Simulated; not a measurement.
**Al2O3 (R-3c): V_Al-V_O, q = +1**

Wanted: the geometry of V_Al-V_O at charge +1 in Al2O3 (R-3c), and the states that it brings. We take a cell of 80 host atoms with 1 Al and 1 O taken out.

Main program and level: unnamed code; plane-wave PAW DFT, PBEsol; relaxation and single points of a defect supercell at fixed charge in a uniform background.

### Step 1. The structure

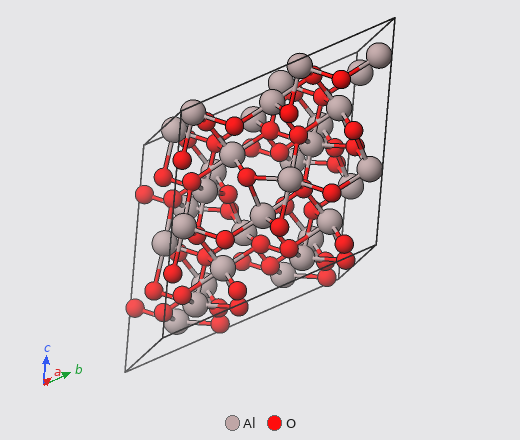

Start, viewed slightly off an axis; aluminium light grey, oxygen red. Some periodic images of atoms are drawn too.

The cell holds 78 atoms: 31 Al and 47 O. Cell: a = 10.278 Å, b = 10.278 Å, c = 10.278 Å, α = 55.3°, β = 55.3°, γ = 55.3°. It derives from Al2O3 (space group R-3c). Nearest the centre at fractional (0.526, 0.352, 0.449): O17 at 2.13 Å, O46 at 2.19 Å, Al51 at 2.24 Å, O19 at 2.24 Å, O25 at 2.24 Å, Al40 at 2.47 Å, Al52 at 2.69 Å, O15 at 2.75 Å. The cell carries charge +1.

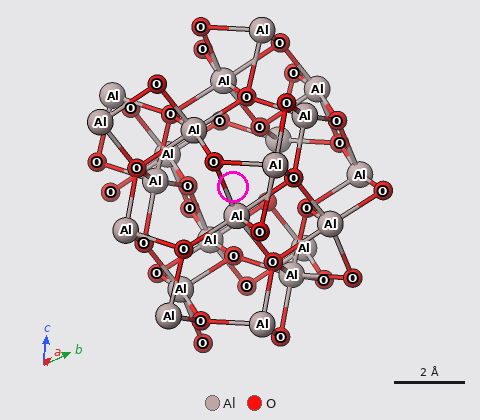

The atoms within 5 Å of the centre. A ring marks the centre wherever it is empty.

The host's dielectric constants go in as inputs: (3.29, 3.29, 3.26) for the electrons alone, (9.66, 9.66, 11.75) with the ions, from a response run on this crystal (DFPT, PBEsol) at that run's own cell.

The cell's shortest repeat is 9.5 Å.

### Step 2. Relaxation, PBEsol

Each atom starts 0.05 Å or so off its site in a random direction. Forces are taken at one point at (¼, ¼, ¼). The cell holds 1 electron fewer than the neutral one, with a uniform background that keeps it neutral on the whole.

qp1.relax/input.yaml

```yaml
crystal:
  lattice:
    - [4.77330533, 2.75586912, 8.67524507]
    - [-4.77330533, 2.75586912, 8.67524507]
    - [0.0, -5.51173823, 8.67524507]
  atoms:
    - { symbol: Al, position: [0.3239766, 0.3239766, 0.3239766] }
    - { symbol: Al, position: [0.0739766, 0.0739766, 0.0739766] }
    - { symbol: Al, position: [0.1760234, 0.1760234, 0.1760234] }
    - { symbol: O, position: [0.22208415, 0.02791585, 0.375] }
    - { symbol: O, position: [0.47208415, 0.125, 0.27791585] }
    - { symbol: O, position: [0.02791585, 0.375, 0.22208415] }
    - { symbol: O, position: [0.375, 0.22208415, 0.02791585] }
    - { symbol: O, position: [0.125, 0.27791585, 0.47208415] }
    - { symbol: O, position: [0.27791585, 0.47208415, 0.125] }
    - { symbol: Al, position: [0.3239766, 0.3239766, 0.8239766] }
    - { symbol: Al, position: [0.4260234, 0.4260234, 0.9260234] }
    - { symbol: Al, position: [0.0739766, 0.0739766, 0.5739766] }
    - { symbol: Al, position: [0.1760234, 0.1760234, 0.6760234] }
    - { symbol: O, position: [0.22208415, 0.02791585, 0.875] }
    - { symbol: O, position: [0.47208415, 0.125, 0.77791585] }
    - { symbol: O, position: [0.02791585, 0.375, 0.72208415] }
    - { symbol: O, position: [0.375, 0.22208415, 0.52791585] }
    - { symbol: O, position: [0.125, 0.27791585, 0.97208415] }
    - { symbol: O, position: [0.27791585, 0.47208415, 0.625] }
    - { symbol: Al, position: [0.3239766, 0.8239766, 0.3239766] }
    - { symbol: Al, position: [0.4260234, 0.9260234, 0.4260234] }
    - { symbol: Al, position: [0.0739766, 0.5739766, 0.0739766] }
    - { symbol: Al, position: [0.1760234, 0.6760234, 0.1760234] }
    - { symbol: O, position: [0.22208415, 0.52791585, 0.375] }
    - { symbol: O, position: [0.47208415, 0.625, 0.27791585] }
    - { symbol: O, position: [0.02791585, 0.875, 0.22208415] }
    - { symbol: O, position: [0.375, 0.72208415, 0.02791585] }
    - { symbol: O, position: [0.125, 0.77791585, 0.47208415] }
    - { symbol: O, position: [0.27791585, 0.97208415, 0.125] }
    - { symbol: Al, position: [0.3239766, 0.8239766, 0.8239766] }
    - { symbol: Al, position: [0.4260234, 0.9260234, 0.9260234] }
    - { symbol: Al, position: [0.0739766, 0.5739766, 0.5739766] }
    - { symbol: Al, position: [0.1760234, 0.6760234, 0.6760234] }
    - { symbol: O, position: [0.22208415, 0.52791585, 0.875] }
    - { symbol: O, position: [0.47208415, 0.625, 0.77791585] }
    - { symbol: O, position: [0.02791585, 0.875, 0.72208415] }
    - { symbol: O, position: [0.375, 0.72208415, 0.52791585] }
    - { symbol: O, position: [0.125, 0.77791585, 0.97208415] }
    - { symbol: O, position: [0.27791585, 0.97208415, 0.625] }
    - { symbol: Al, position: [0.8239766, 0.3239766, 0.3239766] }
    - { symbol: Al, position: [0.9260234, 0.4260234, 0.4260234] }
    - { symbol: Al, position: [0.5739766, 0.0739766, 0.0739766] }
    - { symbol: Al, position: [0.6760234, 0.1760234, 0.1760234] }
    - { symbol: O, position: [0.72208415, 0.02791585, 0.375] }
    - { symbol: O, position: [0.97208415, 0.125, 0.27791585] }
    - { symbol: O, position: [0.52791585, 0.375, 0.22208415] }
    - { symbol: O, position: [0.875, 0.22208415, 0.02791585] }
    - { symbol: O, position: [0.77791585, 0.47208415, 0.125] }
    - { symbol: Al, position: [0.8239766, 0.3239766, 0.8239766] }
    - { symbol: Al, position: [0.9260234, 0.4260234, 0.9260234] }
    - { symbol: Al, position: [0.5739766, 0.0739766, 0.5739766] }
    - { symbol: Al, position: [0.6760234, 0.1760234, 0.6760234] }
    - { symbol: O, position: [0.72208415, 0.02791585, 0.875] }
    - { symbol: O, position: [0.97208415, 0.125, 0.77791585] }
    - { symbol: O, position: [0.52791585, 0.375, 0.72208415] }
    - { symbol: O, position: [0.875, 0.22208415, 0.52791585] }
    - { symbol: O, position: [0.625, 0.27791585, 0.97208415] }
    - { symbol: O, position: [0.77791585, 0.47208415, 0.625] }
    - { symbol: Al, position: [0.8239766, 0.8239766, 0.3239766] }
    - { symbol: Al, position: [0.9260234, 0.9260234, 0.4260234] }
    - { symbol: Al, position: [0.5739766, 0.5739766, 0.0739766] }
    - { symbol: Al, position: [0.6760234, 0.6760234, 0.1760234] }
    - { symbol: O, position: [0.72208415, 0.52791585, 0.375] }
    - { symbol: O, position: [0.97208415, 0.625, 0.27791585] }
    - { symbol: O, position: [0.52791585, 0.875, 0.22208415] }
    - { symbol: O, position: [0.875, 0.72208415, 0.02791585] }
    - { symbol: O, position: [0.625, 0.77791585, 0.47208415] }
    - { symbol: O, position: [0.77791585, 0.97208415, 0.125] }
    - { symbol: Al, position: [0.8239766, 0.8239766, 0.8239766] }
    - { symbol: Al, position: [0.9260234, 0.9260234, 0.9260234] }
    - { symbol: Al, position: [0.5739766, 0.5739766, 0.5739766] }
    - { symbol: Al, position: [0.6760234, 0.6760234, 0.6760234] }
    - { symbol: O, position: [0.72208415, 0.52791585, 0.875] }
    - { symbol: O, position: [0.97208415, 0.625, 0.77791585] }
    - { symbol: O, position: [0.52791585, 0.875, 0.72208415] }
    - { symbol: O, position: [0.875, 0.72208415, 0.52791585] }
    - { symbol: O, position: [0.625, 0.77791585, 0.97208415] }
    - { symbol: O, position: [0.77791585, 0.97208415, 0.625] }
  host:
    repeats: [2, 2, 2]
    atoms:
      - { symbol: Al, position: [0.6479532, 0.6479532, 0.6479532] }
      - { symbol: Al, position: [0.8520468, 0.8520468, 0.8520468] }
      # ... 8 more atoms of the perfect host
total_charge: 1
basis:
  ecutwfc: 420
  xc_grid: 2
hamiltonian:
  xc: pbesol
  pseudopotentials: { kind: paw, paw: { folder: soft_1 }, xc_functional: pbe }
kpoints:
  mp_grid: { grid: [1, 1, 1], shift: [0.25, 0.25, 0.25] }
scf:
  occupations: { method: fixed }
  max_iter: 80
output:
  forces: true
  charged_corrections:
    epsilon: [3.29, 3.29, 3.26]
    static_epsilon: [9.66, 9.66, 11.75]
    defect_position: [0.525512, 0.35197, 0.449054]
relax:
  f_tol: 0.02
  max_steps: 80
  random_displacement: { amplitude: 0.05, seed: 6140 }
checkpoint:
  write: "../qp1.relax.run"
  compress: false
  write_wavefunctions: true
  write_every: 100000
```

The run is started by

```bash
dft run input.yaml --threads 4 --pin off --max-ram 7536MiB --backend cpu --events-out ev --progress --plain --runs-dir out
```

Numbers of over 12 decimals in the logs are rounded to 6 here.

The program printed:

```text
[... repeated set-up lines and file paths are left out, and long positions are rounded to six places ...]
Engine: dft, aarch64-unknown-linux-gnu
Pseudopotentials: kind: paw
Pseudopotential: Al, paw, valence charge 3, recommended cutoff 420 eV (normal), soft_1/Al.paw
Pseudopotential: O, paw, valence charge 6, recommended cutoff 420 eV (normal), soft_1/O.paw
Functional definition: PBEsol
  exchange = pbesol_x
  correlation = pbesol_c
Crystal: 78 atoms, lattice volume = 684.717 Å³
Basis set: ecut = 420 eV, 13355 PW (Γ), exchange–correlation on 144×144×144 points (8 copies of the dense FFT grid, shifted against one another)
Bands: 265, of which v1, the nominal top of the filled ones, is band 187 counted from 1 (186 counted from 0)
Symmetry: 1 space group operations
k-points: 1
Non-local potential: Al, projectors of the file, l = 0: 2, l = 1: 2, l = 2: 1
Non-local potential: O, projectors of the file, l = 0: 2, l = 1: 2, l = 2: 1
PAW form: soft (Blöchl's): semilocal exchange-correlation on the pseudo side does not see the compensation charge
PAW frozen core: Al, regenerated for the run's functional, and the local potential with it (the file was generated under x = pbe(κ = 0.804, μ = 0.219515), c = pbe(β = 0.066725))
PAW frozen core: O, regenerated for the run's functional, and the local potential with it (the file was generated under x = pbe(κ = 0.804, μ = 0.219515), c = pbe(β = 0.066725))
PAW one-centre angular grid: Al, 110 points (default); XC on 64 Gauss nodes
PAW one-centre angular grid: O, 110 points (default); XC on 64 Gauss nodes
Initial density: superposition of atomic densities (chi_scale 0.1, normalization cell, long waves kept (reshape's long-wave potential 0.18 eV rms))
Initial wavefunctions: pseudopotential atomic-orbital guess
Functional: x = pbesol(κ = 0.804, μ = 0.123457), c = pbesol(β = 0.046)
SCF iter   1: F=—  HF=-42767.569627 eV  |F-HF|=—  |Δ(HF+E_count)|=         —  Δρ=1.25e-1  dr2=1.07e2  ethr=3.10e-3  ⟨swp⟩=5.0  Hψ=797  notcnv=0  defer=76
preconditioner: auto → Resta (q_TF=auto, 2.467 Å⁻¹)  ε∞=3.3  [insulator: Δε(μ)=0.205 eV  Ē_g=18.040 eV  n_scr=174 (ndim 8)  ℏωp=27.4 eV  f_vac=0.000  ε∞_Penn≈3.3]
SCF iter   2: F=—  HF=-42743.353253 eV  |F-HF|=—  |Δ(HF+E_count)|=    2.42e1  Δρ=6.56e-2  dr2=2.65e1  ethr=3.10e-3  ⟨swp⟩=3.0  Hψ=467  notcnv=0  defer=76
SCF iter   3: F=—  HF=-42742.070948 eV  |F-HF|=—  |Δ(HF+E_count)|=    1.28e0  Δρ=5.54e-2  dr2=2.00e1  ethr=3.10e-3  ⟨swp⟩=3.0  Hψ=470  notcnv=0  defer=76
SCF iter   4: F=—  HF=-42739.800031 eV  |F-HF|=—  |Δ(HF+E_count)|=    2.27e0  Δρ=4.24e-2  dr2=1.43e1  ethr=3.10e-3  ⟨swp⟩=2.0  Hψ=339  notcnv=0  defer=76
SCF iter   5: F=—  HF=-42739.340444 eV  |F-HF|=—  |Δ(HF+E_count)|=   4.60e-1  Δρ=4.32e-2  dr2=1.38e1  ethr=3.10e-3  ⟨swp⟩=3.0  Hψ=418  notcnv=0  defer=76
SCF iter   6: F=—  HF=-42739.286646 eV  |F-HF|=—  |Δ(HF+E_count)|=   5.38e-2  Δρ=3.21e-2  dr2=9.12e0  ethr=3.10e-3  ⟨swp⟩=2.0  Hψ=196  notcnv=0  defer=73
SCF iter   7: F=—  HF=-42738.551516 eV  |F-HF|=—  |Δ(HF+E_count)|=   7.35e-1  Δρ=2.46e-2  dr2=5.59e0  ethr=2.44e-3  ⟨swp⟩=2.0  Hψ=274  notcnv=0  defer=73
SCF iter   8: F=—  HF=-42738.577507 eV  |F-HF|=—  |Δ(HF+E_count)|=   2.60e-2  Δρ=2.51e-2  dr2=5.28e0  ethr=1.49e-3  ⟨swp⟩=2.0  Hψ=194  notcnv=0  defer=73
SCF iter   9: F=—  HF=-42738.702884 eV  |F-HF|=—  |Δ(HF+E_count)|=   1.25e-1  Δρ=3.37e-2  dr2=9.51e0  ethr=1.41e-3  ⟨swp⟩=1.0  Hψ=273  notcnv=0  defer=73
SCF iter  10: F=—  HF=-42738.294715 eV  |F-HF|=—  |Δ(HF+E_count)|=   4.08e-1  Δρ=1.92e-2  dr2=3.36e0  ethr=1.41e-3  ⟨swp⟩=2.0  Hψ=193  notcnv=0  defer=73
SCF iter  11: F=—  HF=-42738.348284 eV  |F-HF|=—  |Δ(HF+E_count)|=   5.36e-2  Δρ=2.31e-2  dr2=4.52e0  ethr=8.98e-4  ⟨swp⟩=2.0  Hψ=193  notcnv=0  defer=73
SCF iter  12: F=—  HF=-42738.230975 eV  |F-HF|=—  |Δ(HF+E_count)|=   1.17e-1  Δρ=9.43e-3  dr2=6.92e-1  ethr=8.98e-4  ⟨swp⟩=2.0  Hψ=193  notcnv=0  defer=73
SCF iter  13: F=—  HF=-42738.231846 eV  |F-HF|=—  |Δ(HF+E_count)|=   8.71e-4  Δρ=1.15e-2  dr2=1.22e0  ethr=1.85e-4  ⟨swp⟩=1.0  Hψ=192  notcnv=0  defer=73
SCF iter  14: F=—  HF=-42738.224233 eV  |F-HF|=—  |Δ(HF+E_count)|=   7.61e-3  Δρ=9.49e-3  dr2=7.62e-1  ethr=1.85e-4  ⟨swp⟩=1.0  Hψ=192  notcnv=0  defer=73
SCF iter  15: F=—  HF=-42738.213447 eV  |F-HF|=—  |Δ(HF+E_count)|=   1.08e-2  Δρ=5.64e-3  dr2=2.68e-1  ethr=1.85e-4  ⟨swp⟩=1.0  Hψ=273  notcnv=0  defer=73
SCF iter  16: F=—  HF=-42738.214895 eV  |F-HF|=—  |Δ(HF+E_count)|=   1.45e-3  Δρ=5.37e-3  dr2=2.32e-1  ethr=7.15e-5  ⟨swp⟩=2.0  Hψ=193  notcnv=0  defer=73
SCF iter  17: F=—  HF=-42738.214591 eV  |F-HF|=—  |Δ(HF+E_count)|=   3.04e-4  Δρ=5.92e-3  dr2=2.98e-1  ethr=6.19e-5  ⟨swp⟩=1.0  Hψ=192  notcnv=0  defer=73
SCF iter  18: F=—  HF=-42738.210382 eV  |F-HF|=—  |Δ(HF+E_count)|=   4.21e-3  Δρ=2.32e-3  dr2=4.22e-2  ethr=6.19e-5  ⟨swp⟩=1.0  Hψ=192  notcnv=0  defer=73
SCF iter  19: F=—  HF=-42738.209745 eV  |F-HF|=—  |Δ(HF+E_count)|=   6.37e-4  Δρ=5.46e-4  dr2=2.10e-3  ethr=1.13e-5  ⟨swp⟩=1.0  Hψ=192  notcnv=0  defer=73
SCF iter  20: F=—  HF=-42738.210199 eV  |F-HF|=—  |Δ(HF+E_count)|=   4.54e-4  Δρ=2.08e-4  dr2=3.61e-4  ethr=5.61e-7  ⟨swp⟩=1.0  Hψ=192  notcnv=0  defer=73
SCF iter  21: F=—  HF=-42738.210191 eV  |F-HF|=—  |Δ(HF+E_count)|=   7.79e-6  Δρ=1.33e-4  dr2=1.40e-4  ethr=9.67e-8  ⟨swp⟩=2.0  Hψ=198  notcnv=0  defer=73
SCF iter  22: F=—  HF=-42738.210188 eV  |F-HF|=—  |Δ(HF+E_count)|=   3.18e-6  Δρ=1.25e-4  dr2=1.29e-4  ethr=3.75e-8  ⟨swp⟩=1.0  Hψ=192  notcnv=0  defer=73
SCF iter  23: F=—  HF=-42738.210190 eV  |F-HF|=—  |Δ(HF+E_count)|=   1.60e-6  Δρ=1.49e-4  dr2=1.72e-4  ethr=3.45e-8  ⟨swp⟩=1.0  Hψ=192  notcnv=0  defer=73
SCF iter  24: F=—  HF=-42738.210188 eV  |F-HF|=—  |Δ(HF+E_count)|=   1.59e-6  Δρ=1.13e-4  dr2=9.87e-5  ethr=3.45e-8  ⟨swp⟩=1.0  Hψ=192  notcnv=0  defer=73
SCF iter  25: F=—  HF=-42738.210187 eV  |F-HF|=—  |Δ(HF+E_count)|=   8.79e-7  Δρ=3.70e-5  dr2=1.06e-5  ethr=2.64e-8  ⟨swp⟩=1.0  Hψ=192  notcnv=0  defer=73
SCF iter  26: F=-42738.210186 eV  HF=-42738.210187 eV  |F-HF|=6.48e-7  |Δ(HF+E_count)|=   3.44e-8  Δρ=1.11e-5  dr2=9.30e-7  ethr=2.67e-9  ⟨swp⟩=3.0  Hψ=599  notcnv=0
SCF 1 converged in 26 iterations: F = -42738.210186 eV  dr2 = 9.30e-7
  greatest PAW one-centre occupation: 0.863 electrons in one spin orbital (limit 2), on the O atom at site 24 (counted from 0), in its partial waves of l = 0
relax step   1: F+E_penalty+E_count = -42738.21018638 eV  Δ(F+E_penalty+E_count) = +0.000e0 eV  max|allowed force component| = 4.492e0 eV/Å  Δτ_max = 0.0000 Å  (26 SCF iters, dr2 threshold 1.00e-5 eV, accepted)
[... the SCF cycles and remarks between the steps are left out from here to the last step ...]
relax step   2: F+E_penalty+E_count = -42741.25504554 eV  Δ(F+E_penalty+E_count) = -3.045e0 eV  max|allowed force component| = 2.216e0 eV/Å  Δτ_max = 0.1347 Å  (18 SCF iters, dr2 threshold 1.00e-4 eV, accepted)
relax step   3: F+E_penalty+E_count = -42742.85789488 eV  Δ(F+E_penalty+E_count) = -1.603e0 eV  max|allowed force component| = 5.563e-1 eV/Å  Δτ_max = 0.1734 Å  (16 SCF iters, dr2 threshold 1.00e-4 eV, accepted)
relax step   4: F+E_penalty+E_count = -42742.96048704 eV  Δ(F+E_penalty+E_count) = -1.026e-1 eV  max|allowed force component| = 1.216e-1 eV/Å  Δτ_max = 0.0618 Å  (14 SCF iters, dr2 threshold 1.95e-5 eV, accepted)
relax step   5: F+E_penalty+E_count = -42742.97015101 eV  Δ(F+E_penalty+E_count) = -9.664e-3 eV  max|allowed force component| = 3.501e-2 eV/Å  Δτ_max = 0.0143 Å  (13 SCF iters, dr2 threshold 9.25e-7 eV, accepted)
SCF iter   1: F=—  HF=-42742.970803 eV  |F-HF|=—  |Δ(HF+E_count)|=         —  Δρ=1.51e-3  dr2=2.23e-2  ethr=2.04e-5  ⟨swp⟩=4.0  Hψ=332  notcnv=0  defer=76
SCF iter   2: F=—  HF=-42743.016725 eV  |F-HF|=—  |Δ(HF+E_count)|=   4.59e-2  Δρ=1.38e-2  dr2=1.85e0  ethr=5.96e-6  ⟨swp⟩=3.0  Hψ=420  notcnv=0  defer=76  recentre
SCF iter   3: F=—  HF=-42742.970778 eV  |F-HF|=—  |Δ(HF+E_count)|=   4.59e-2  Δρ=1.31e-3  dr2=1.46e-2  ethr=5.96e-6  ⟨swp⟩=3.0  Hψ=339  notcnv=0  defer=76
SCF iter   4: F=—  HF=-42742.970324 eV  |F-HF|=—  |Δ(HF+E_count)|=   4.55e-4  Δρ=3.57e-4  dr2=1.00e-3  ethr=3.90e-6  ⟨swp⟩=1.0  Hψ=192  notcnv=0  defer=73
SCF iter   5: F=—  HF=-42742.970336 eV  |F-HF|=—  |Δ(HF+E_count)|=   1.19e-5  Δρ=5.07e-4  dr2=2.16e-3  ethr=2.68e-7  ⟨swp⟩=2.0  Hψ=198  notcnv=0  defer=73
SCF iter   6: F=—  HF=-42742.970316 eV  |F-HF|=—  |Δ(HF+E_count)|=   1.97e-5  Δρ=4.76e-4  dr2=2.08e-3  ethr=2.68e-7  ⟨swp⟩=1.0  Hψ=192  notcnv=0  defer=73
SCF iter   7: F=—  HF=-42742.970276 eV  |F-HF|=—  |Δ(HF+E_count)|=   4.02e-5  Δρ=3.54e-4  dr2=1.13e-3  ethr=2.68e-7  ⟨swp⟩=1.0  Hψ=192  notcnv=0  defer=73
SCF iter   8: F=—  HF=-42742.970235 eV  |F-HF|=—  |Δ(HF+E_count)|=   4.10e-5  Δρ=3.83e-5  dr2=7.91e-6  ethr=2.68e-7  ⟨swp⟩=1.0  Hψ=192  notcnv=0  defer=73
SCF iter   9: F=—  HF=-42742.970715 eV  |F-HF|=—  |Δ(HF+E_count)|=   4.80e-4  Δρ=2.28e-5  dr2=3.94e-6  ethr=2.11e-9  ⟨swp⟩=3.0  Hψ=342  notcnv=0  defer=73
SCF iter  10: F=—  HF=-42742.970715 eV  |F-HF|=—  |Δ(HF+E_count)|=   1.44e-7  Δρ=8.37e-6  dr2=4.60e-7  ethr=1.05e-9  ⟨swp⟩=1.0  Hψ=192  notcnv=0  defer=73
SCF iter  11: F=-42742.970715 eV  HF=-42742.970715 eV  |F-HF|=4.66e-8  |Δ(HF+E_count)|=  3.49e-10  Δρ=2.87e-6  dr2=6.65e-8  ethr=2.67e-11  ⟨swp⟩=3.0  Hψ=808  notcnv=0
SCF 6 converged in 11 iterations: F = -42742.970715 eV  dr2 = 6.65e-8
relax step   6: F+E_penalty+E_count = -42742.97071495 eV  Δ(F+E_penalty+E_count) = -5.639e-4 eV  max|allowed force component| = 1.307e-2 eV/Å  Δτ_max = 0.0031 Å  (11 SCF iters, accepted)
NSCF: frozen V_eff on 1 k-points
the band table was solved once a step of the walk had ended and its energy, with any forces and stress, was formed, with the checks that follow a solve (1405 applications of the Hamiltonian). They found nothing against the state; [...]
SCF converged after 11 iterations
Free energy (F): -42742.970715 eV
Harris-Foulkes:  -42742.970715 eV  (|F-HF|=4.66e-8)
Internal energy: -42742.970715 eV  (E = F + TS)
E sigma→0 (E₀):  -42742.970715 eV
Fermi energy:    7.255080 eV
--- Per-component energies (eV) ---
  E_band       = 290.607467
  E_kinetic    = 8865.238724
  E_local      = -16163.715708  (includes V_loc(G=0)·N_el)
  E_nonlocal   = 2765.413120
  E_hartree    = 6133.317828
  E_xc         = -4553.409717
  E_vxc        = -5269.691126  (∫ρ·V_xc dr)
  E_paw        = -21560.887452  (= ΣΔE_a)
  E_vpaw       = -2173.309481  (= ΣTr[D̂ρ^β])
  E_aug_tail   = 0.037086  (compensation charges beyond the density's cutoff)
  E_ewald      = -18231.216440
  E_core_change = 2.251843  (= ΣΔE_core)
  E_smearing   = -0.000000  (= −TS)
  E_closure    = 0.000000  (closes the sum)
  E_deformation_potential = 18.050597  (in the stress; not in F)
  Σ components = -42742.970715   (vs F -42742.970715, Δ=0.00e0)
--- Forces (eV/Å), atoms counted from 1 ---
  atom   1  Al     0.00310993     0.00429702     0.00965917
  atom   2  Al    -0.00246452     0.00168962    -0.00222908
  [... 12 atoms left out ...]
  atom  15  O     -0.00354013     0.00024471     0.00018462
  [... 1 atom left out ...]
  atom  17  O     -0.00441107    -0.00382173     0.00323868
  [... 1 atom left out ...]
  atom  19  O     -0.00330164     0.00282396    -0.00264994
  [... 4 atoms left out ...]
  atom  24  O      0.00103155     0.00149054    -0.00135312
  atom  25  O     -0.00006339     0.00487119     0.00407906
  [... 14 atoms left out ...]
  atom  40  Al     0.00135033     0.00041731    -0.00308362
  [... 5 atoms left out ...]
  atom  46  O      0.00215775     0.00023995     0.00310197
  [... 1 atom left out ...]
  atom  48  O     -0.00207357     0.00205282     0.00155840
  [... 2 atoms left out ...]
  atom  51  Al    -0.00551878     0.00773536    -0.00523876
  atom  52  Al    -0.00323205    -0.00065213     0.00373741
  [... 26 atoms left out ...]
  max |Σ_I F_I| component: 6.91e-5 eV/Å
--- Charged-cell corrections in eV (Makov–Payne, q = +1.000 e, ε = [9.660, 9.660, 11.750]) ---
  F (periodic)     = -42742.970715  (uncorrected; the corrections below are reported, never added to it)
  E_corr1          = +0.228800  (monopole, q²α_M/2ε̄L, of the cell on which ε is isotropic)
  F Makov-Payne    = -42742.741915  (F + E_corr1; no measured alignment; for a localised charge, not one spread in a band: unchecked)
  no potential alignment in this run, which stands beside a crystal: run the host's input off dft write-host-input, and read the two finished runs by dft place-levels (neither reads a slab, a wire or a sheet, whose cell leaves a vacuum)
--- Band table (eV) ---
  k-point 0: bands = ["-11.9452", "-11.4299", "-11.1366", "-10.9901", [... 257 left out ...] "20.0078", "20.0959", "20.1219", "20.1616"]
--- Relaxed structure (6 steps of the walk, 6 accepted, 0 SCFs on fresh bases) ---
  F+E_penalty+E_count = -42742.97071495 eV   max|allowed force component| = 1.307e-2 eV/Å
  atoms:
    - { symbol: Al, position: [0.329265, 0.328527, 0.330332] }
    - { symbol: Al, position: [0.073207, 0.074924, 0.073196] }
    [... 12 atoms left out ...]
    - { symbol: O, position: [0.476363, 0.129997, 0.765581] }
    [... 1 atom left out ...]
    - { symbol: O, position: [0.373191, 0.207453, 0.532713] }
    [... 1 atom left out ...]
    - { symbol: O, position: [0.259761, 0.478139, 0.639333] }
    [... 4 atoms left out ...]
    - { symbol: O, position: [0.205106, 0.531329, 0.372183] }
    - { symbol: O, position: [0.475036, 0.641264, 0.261090] }
    [... 14 atoms left out ...]
    - { symbol: Al, position: [0.849896, 0.332362, 0.304635] }
    [... 5 atoms left out ...]
    - { symbol: O, position: [0.531118, 0.370323, 0.213167] }
    [... 1 atom left out ...]
    - { symbol: O, position: [0.778821, 0.468605, 0.126934] }
    [... 2 atoms left out ...]
    - { symbol: Al, position: [0.561057, 0.061956, 0.582473] }
    - { symbol: Al, position: [0.679314, 0.166446, 0.694073] }
    [... 26 atoms left out ...]
```

Wall time 59 s (4 threads of Arm Neoverse V2, shared host); peak memory 1.4 GiB; 3.7 min of CPU time.

(Part 1 of 2 ends here.)

[Logs are printed without paths, hosts, clocks, repeated set-up lines and the standing remarks that a program may print on its own settings, such as how far it seeks lower states.]

[Hosts, paths, dates, database ids (printed as entryN), source tags and the programs' standing remarks are cut or masked in the printed files.]

[A defect's name tells the site on which it was built; relaxed atoms can leave that site.]

[For some hosts the program warned that the k-mesh of the response run may be too coarse for force constants and the static dielectric constant; such warnings are not shown here.]
